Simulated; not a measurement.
# GaH6NOSi2: a spread of methods and bases, part 2 of 2

Gaussian basis; the settings change from run to run.

## 9. wB97/6-31G*

This run has atoms shaken by 0.15 Å, density fitting with cc-pVTZ-jkfit.

The input, in.yaml:

```yaml
crystal:
  periodic: [false, false, false]
  atoms:
    - {symbol: N, position_ang: [-1.716498, 2.248853, -0.475714]}
    - {symbol: Ga, position_ang: [-0.294759, 0.645128, -0.158481]}
    - {symbol: O, position_ang: [-0.792755, -0.181590, 1.224874]}
    - {symbol: Si, position_ang: [0.323951, -1.594434, 0.969587]}
    - {symbol: Si, position_ang: [1.188406, -0.811476, -1.009233]}
    - {symbol: H, position_ang: [-1.375921, 3.002408, -1.051658]}
    - {symbol: H, position_ang: [-2.048633, 2.381338, 0.370167]}
    - {symbol: H, position_ang: [-0.516860, -2.800448, 0.867897]}
    - {symbol: H, position_ang: [1.363934, -1.771908, 2.000539]}
    - {symbol: H, position_ang: [2.534013, -0.388602, -0.683686]}
    - {symbol: H, position_ang: [1.057245, -1.645716, -2.209801]}
basis:
  gaussian: {orbitals: "6-31G*", fitting: {mean_field: cc-pVTZ-jkfit}}
hamiltonian: {xc: {name: wB97}}
output: {forces: true}
```

Started as:

```sh
$ dft run in.yaml --threads 4 --pin off --events-out ev --progress --plain --max-ram 10444MiB
```

The log of the run:

```text
Functional definition: wB97
  name "wB97"
  cite "Chai & Head-Gordon, J. Chem. Phys. 128, 084106 (2008) doi:10.1063/1.2834918"
  cite "Becke, J. Chem. Phys. 107, 8554 (1997) doi:10.1063/1.475007"
  parameter omega = 0.4/bohr
  parameter cx1 = 1.13116
  parameter cx2 = -2.74915
  parameter cx3 = 12.0900
  parameter cx4 = -5.71642
  parameter css1 = -2.55352
  parameter css2 = 11.8926
  parameter css3 = -26.9452
  parameter css4 = 17.0927
  parameter cos1 = 3.99051
  parameter cos2 = -17.0066
  parameter cos3 = 1.07292
  parameter cos4 = 8.88211
  # The coefficients of nought are those of the uniform gas.
  exchange = spin_sum(e_x_unif_sr(omega)*poly(b97_u_x, 1, cx1, cx2, cx3, cx4)) + exact_x_lr(omega)
  correlation = spin_sum(e_c_pw_same_spin*poly(b97_u_same, 1, css1, css2, css3, css4))
      + integral(e_c_pw_opposite_spin*poly(b97_u_opposite, 1, cos1, cos2, cos3, cos4))
787 factors; integrals over basis functions are off by at most 1.3e-1 eV
787 factors; integrals over basis functions are off by at most 2.8e-5 eV
mean field evaluation 1: about -71752.0512 eV, gradient 7.1e1 eV
mean field evaluation 2: about -71742.3610 eV, gradient 1.0e2 eV
mean field evaluation 4: about -71762.2580 eV, gradient 5.5e0 eV
mean field evaluation 8: about -71762.3275 eV, gradient 1.5e-1 eV
mean field evaluation 16: about -71762.3275 eV, gradient 2.6e-5 eV
mean field -71762.32754527 eV, -2637.2168950359 hartree, gradient 2.6e-5 eV, S^2 0.000000; 0 other end points of the search recorded, 0 dependent functions left out
the calculation of the forces begins
reference -71762.32753112 eV, -2637.2168945162 hartree; 40, 40 occupied and 75, 75 virtual orbitals, 787 factors
Total energy: -71762.32753112 eV, -2637.2168945162 hartree
Atom 0 at    -1.716498     2.248853    -0.475714 Å, force     4.721774    -4.834431    -5.471385 eV/Å
Atom 1 at    -0.294759     0.645128    -0.158481 Å, force    -3.221135     6.467104    -3.714341 eV/Å
Atom 2 at    -0.792755    -0.181590     1.224874 Å, force     1.093763    -3.791354     2.793066 eV/Å
Atom 3 at     0.323951    -1.594434     0.969587 Å, force    -1.671248     0.530445     0.792202 eV/Å
Atom 4 at     1.188406    -0.811476    -1.009233 Å, force     0.624275    -0.851721    -0.304433 eV/Å
Atom 5 at    -1.375921     3.002408    -1.051658 Å, force    -0.147849     0.514947     0.567408 eV/Å
Atom 6 at    -2.048633     2.381338     0.370167 Å, force    -2.155884     1.864849     5.360396 eV/Å
Atom 7 at    -0.516860    -2.800448     0.867897 Å, force    -0.074264    -0.246121     0.082636 eV/Å
Atom 8 at     1.363934    -1.771908     2.000539 Å, force     0.002443     0.114953     0.341008 eV/Å
Atom 9 at     2.534013    -0.388602    -0.683686 Å, force     0.880754     0.212123    -0.128398 eV/Å
Atom 10 at     1.057245    -1.645716    -2.209801 Å, force    -0.052628     0.019205    -0.318159 eV/Å
Dipole moment:     0.630471    -0.155995    -0.181107 e Å
```

Run time: 4.2 s. Hardware: 4 threads of Arm Neoverse V1, shared host; peak memory 0.53 GiB.

Largest force 8.695 eV/Å, dipole 3.24 D.

## 10. SPW92/aug-cc-pVTZ

The input, in.yaml:

```yaml
crystal:
  periodic: [false, false, false]
  atoms:
    - {symbol: N, position_ang: [-1.400464, 2.333376, -0.331463]}
    - {symbol: Ga, position_ang: [-0.412609, 0.831388, -0.239628]}
    - {symbol: O, position_ang: [-0.721927, -0.249939, 1.230945]}
    - {symbol: Si, position_ang: [0.300510, -1.530841, 1.071600]}
    - {symbol: Si, position_ang: [1.232112, -0.757687, -0.961711]}
    - {symbol: H, position_ang: [-1.341977, 3.010356, -1.071191]}
    - {symbol: H, position_ang: [-2.082701, 2.575537, 0.367450]}
    - {symbol: H, position_ang: [-0.419614, -2.830131, 0.961520]}
    - {symbol: H, position_ang: [1.275441, -1.630298, 2.193464]}
    - {symbol: H, position_ang: [2.639273, -0.274462, -0.991733]}
    - {symbol: H, position_ang: [0.931965, -1.477300, -2.229242]}
basis:
  gaussian: {orbitals: aug-cc-pVTZ}
hamiltonian: {xc: {name: SPW92}}
output: {forces: true}
```

Same command.

The log of the run:

```text
Functional definition: SPW92
  name "SPW92"
  cite "Dirac, Proc. Camb. Phil. Soc. 26, 376 (1930) doi:10.1017/S0305004100016108"
  cite "Slater, Phys. Rev. 81, 385 (1951) doi:10.1103/PhysRev.81.385"
  cite "Perdew & Wang, Phys. Rev. B 45, 13244 (1992) doi:10.1103/PhysRevB.45.13244"
  exchange = slater_x
  correlation = pw_c
1913 factors; their error is unknown
mean field evaluation 1: about -71579.0639 eV, gradient 1.1e2 eV
mean field evaluation 2: about -71379.5863 eV, gradient 2.6e2 eV
mean field evaluation 4: about -71598.1121 eV, gradient 3.6e1 eV
mean field evaluation 8: about -71600.4782 eV, gradient 7.8e-1 eV
mean field evaluation 16: about -71600.4409 eV, gradient 4.5e-4 eV
mean field -71600.44085625 eV, -2631.2676689451 hartree, gradient 6.4e-5 eV, S^2 0.000000; 0 other end points of the search recorded, 0 dependent functions left out
the calculation of the forces begins
reference -71600.44093977 eV, -2631.2676720146 hartree; 40, 40 occupied and 349, 349 virtual orbitals, 1913 factors
Total energy: -71600.44093977 eV, -2631.2676720146 hartree
Atom 0 at    -1.400464     2.333376    -0.331463 Å, force     0.441704    -0.687052     0.060024 eV/Å
Atom 1 at    -0.412609     0.831388    -0.239628 Å, force    -0.061325     0.019495     0.064508 eV/Å
Atom 2 at    -0.721927    -0.249939     1.230945 Å, force    -0.232904     0.437088    -0.102841 eV/Å
Atom 3 at     0.300510    -1.530841     1.071600 Å, force     0.222866    -0.041109    -0.266082 eV/Å
Atom 4 at     1.232112    -0.757687    -0.961711 Å, force    -0.286441     0.067781     0.330012 eV/Å
Atom 5 at    -1.341977     3.010356    -1.071191 Å, force     0.074609     0.299594    -0.394156 eV/Å
Atom 6 at    -2.082701     2.575537     0.367450 Å, force    -0.327643     0.072575     0.378446 eV/Å
Atom 7 at    -0.419614    -2.830131     0.961520 Å, force    -0.107625    -0.178514    -0.024876 eV/Å
Atom 8 at     1.275441    -1.630298     2.193464 Å, force     0.140705    -0.003099     0.155374 eV/Å
Atom 9 at     2.639273    -0.274462    -0.991733 Å, force     0.181036     0.085866    -0.018363 eV/Å
Atom 10 at     0.931965    -1.477300    -2.229242 Å, force    -0.044981    -0.072625    -0.182046 eV/Å
Dipole moment:     0.020030     0.298522    -0.318505 e Å
```

It took 5.5 s on 4 threads of Arm Neoverse V1, shared host; peak memory 0.87 GiB.

Largest force 0.819 eV/Å, dipole 2.10 D.

## 11. The runs in one table

| level | charge | multiplicity | geometry | functions | energy (eV) | time |
| --- | --- | --- | --- | --- | --- | --- |
| rPW86-PBE/6-31G | 0 | 3 | shaken | 85 | -71797.321 | 22 s |
| PBE-QIDH/def2-SVP | 0 | 1 | relaxed | 126 | -71722.264 | 6.5 s |
| BLYP/def2-mTZVPP | 0 | 1 | relaxed | 168 | -71773.054 | 1.8 s |
| SVWN5/aug-pcseg-2 | 0 | 1 | scaled | 389 | -71601.713 | 4.1 s |
| wPBEh/def2-SVP | 0 | 1 | shaken | 126 | -71738.878 | 2 s |
| B97M-V/aug-cc-pVDZ | 0 | 1 | relaxed | 190 | -71754.577 | 7 s |
| B97/cc-pVTZ | 0 | 3 | shaken | 255 | -71759.398 | 32 s |
| wB97/6-31G* | 0 | 1 | shaken | 115 | -71762.328 | 4.2 s |
| SPW92/aug-cc-pVTZ | 0 | 1 | relaxed | 389 | -71600.441 | 5.5 s |

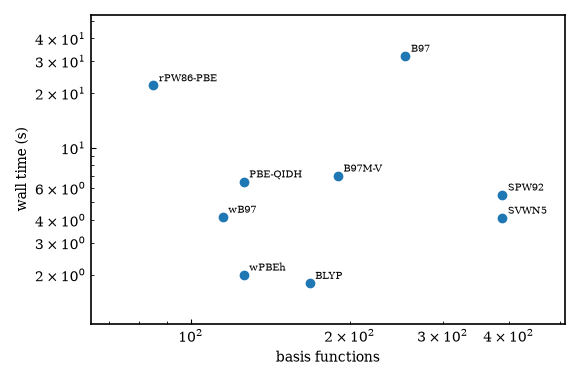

Wall time against the number of basis functions (shared host).

## 12. Results

The summary covers parts 1 to 2.

| quantity | value |
| --- | --- |
| runs | 9 |
| quickest | BLYP/def2-mTZVPP, 1.8 s |
| slowest | B97/cc-pVTZ, 32 s |
| spread of total energies, same state and geometry | 172.6 eV |
| dipole, same state and geometry | 2.10 to 2.47 D |

Run time spans a factor of 18, from BLYP/def2-mTZVPP to B97/cc-pVTZ. The jobs differ in tasks and options as well as level. Total energies at one charge and spin differ by 173 eV between levels, so only differences within one level mean anything. At the PBE0-D4/def2-TZVP geometry and in the same state, the sound runs without point charges leave forces up to 0.93 eV/Å (BLYP/def2-mTZVPP), against 8.7 eV/Å where the atoms were moved. At that geometry and state the dipole changes by 18 % between the lowest and highest value.
